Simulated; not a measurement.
# NH₂O (quartet): inputs that go wrong at distance O1–H3 along a hydrogen transfer = 1.119 Å

2 inputs are run for NH₂O (quartet) as typed; the log has to tell whether the result can be used and what must change.

The runs use an electronic-structure code, Gaussian basis; the settings change from run to run.

### Step 1. What is computed

The geometry derives from fragments relaxed apart (PBE0/def2-TZVP) and kept rigid, so it is no stationary point. A hydrogen atom is moved between rigid fragments.

4 atoms, charge 0, spin multiplicity 4.

Atoms are counted from 1 here; the program's logs count them from 0.

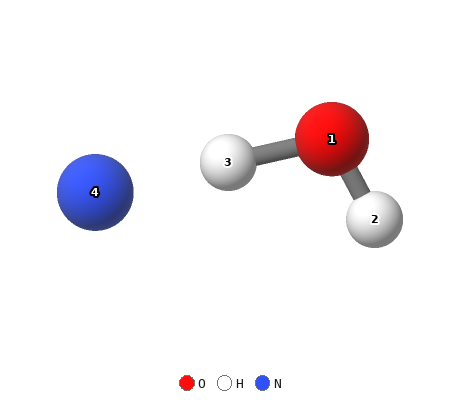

The geometry (oxygen red, hydrogen white, nitrogen blue); atoms are numbered from 1 in the order of the file.

### Step 2. Try 1

The input, in.yaml:

```yaml
crystal:
  periodic: [false, false, false]
  atoms:
    - {symbol: O, position_ang: [-1.145392, -0.029165, 0.000000]}
    - {symbol: H, position_ang: [-1.394702, 0.897410, 0.000000]}
    - {symbol: H, position_ang: [-0.026392, -0.029165, 0.000000]}
    - {symbol: N, position_ang: [1.410608, -0.029165, 0.000000]}
basis:
  gaussian: {orbitals: cc-pVDZ}
magnetization: {spin_polarized: false, initial_magnetization: 3}
correlation: {method: fic_mrcisd_q, electrons: valence, active_space: {window: {electrons: 5, orbitals: 5}, states: [{multiplicity: 4, irrep: 12, weights: [1]}]}}
scf: {lower_state_search: full}
```

Launch:

```console
dft run in.yaml --threads 1 --pin off --events-out ev --progress --plain --max-ram 2393MiB
```

What it wrote:

```text
Functional definition: HF
  name "HF"
  cite "Fock, Z. Phys. 61, 126 (1930) doi:10.1007/BF01340294"
  parent pbe
  exchange = exact_x
  correlation = 0
646 factors; integrals over basis functions are off by at most 2.5e-7 eV
mean field evaluation 1: about -3544.3449 eV, gradient 3.3e1 eV
mean field evaluation 2: about -3544.3598 eV, gradient 3.3e1 eV
mean field evaluation 4: about -3546.7421 eV, gradient 1.4e1 eV
mean field evaluation 8: about -3547.4440 eV, gradient 1.1e0 eV
mean field evaluation 16: about -3516.7263 eV, gradient 4.1e1 eV
mean field evaluation 32: about -3512.7416 eV, gradient 5.1e1 eV
mean field evaluation 64: about -3547.4495 eV, gradient 2.1e-1 eV
mean field evaluation 96: about -3547.3817 eV, gradient 1.6e0 eV
mean field -3547.44993539 eV, -130.3663805777 hartree, gradient 9.2e-6 eV, S^2 3.750000; 5 other end points of the search recorded, 0 dependent functions left out
reference -3547.44993539 eV, -130.3663805777 hartree; 10, 7 occupied and 28, 31 virtual orbitals, 646 factors
Error: the irrep 12 is not accepted for these orbitals, which take A', A'', or 1 to 2
```

It took 0.42 s on 1 thread of Arm Neoverse V2, shared host.

Diagnosis: The run stopped with an error. The symmetry label isn't in the molecule's group. Cure: name an irrep that the log lists.

### Step 3. Try 2

The input, in.yaml:

```yaml
crystal:
  periodic: [false, false, false]
  atoms:
    - {symbol: O, position_ang: [-1.145392, -0.029165, 0.000000]}
    - {symbol: H, position_ang: [-1.394702, 0.897410, 0.000000]}
    - {symbol: H, position_ang: [-0.026392, -0.029165, 0.000000]}
    - {symbol: N, position_ang: [1.410608, -0.029165, 0.000000]}
basis:
  gaussian: {orbitals: cc-pVDZ}
magnetization: {spin_polarized: false, initial_magnetization: 3}
correlation: {active_space: {ras: {orbitals: [5, 3, 28], electrons: 10, max_holes: 2, max_particles: 2}, fixed_orbitals: true}}
scf: {lower_state_search: full}
```

Same command.

What it wrote:

```text
Functional definition: HF
  name "HF"
  cite "Fock, Z. Phys. 61, 126 (1930) doi:10.1007/BF01340294"
  parent pbe
  exchange = exact_x
  correlation = 0
354 factors; integrals over basis functions are off by at most 1.4e-3 eV
mean field evaluation 1: about -3544.3450 eV, gradient 3.3e1 eV
mean field evaluation 2: about -3544.3598 eV, gradient 3.3e1 eV
mean field evaluation 4: about -3546.7421 eV, gradient 1.4e1 eV
mean field evaluation 8: about -3547.4440 eV, gradient 1.1e0 eV
mean field evaluation 16: about -3516.7263 eV, gradient 4.1e1 eV
mean field evaluation 32: about -3512.7416 eV, gradient 5.1e1 eV
mean field evaluation 64: about -3547.4496 eV, gradient 2.1e-1 eV
mean field evaluation 96: about -3547.3919 eV, gradient 5.2e-1 eV
mean field -3547.44991040 eV, -130.3663796594 hartree, gradient 9.2e-6 eV, S^2 3.750000; 5 other end points of the search recorded, 0 dependent functions left out
reference -3547.44991040 eV, -130.3663796594 hartree; 10, 7 occupied and 28, 31 virtual orbitals, 354 factors
Error: 10 electrons in 36 orbitals form no window around the highest filled level of the reference
```

Wall time 0.33 s (1 thread of Arm Neoverse V2, shared host).

What is wrong: The run stopped with an error. The electron count of the restricted space is wrong. Fix: count the correlated electrons again.

### Step 4. Summary

| try | level | ended | cause | time |
| --- | --- | --- | --- | --- |
| 1 | MRCISD+Q(5,5)/cc-pVDZ | stopped by an error | the symmetry label isn't in the molecule's group | 0.42 s |
| 2 | CISD/cc-pVDZ | stopped by an error | the electron count of the restricted space is wrong | 0.33 s |

2 stopped by an error.
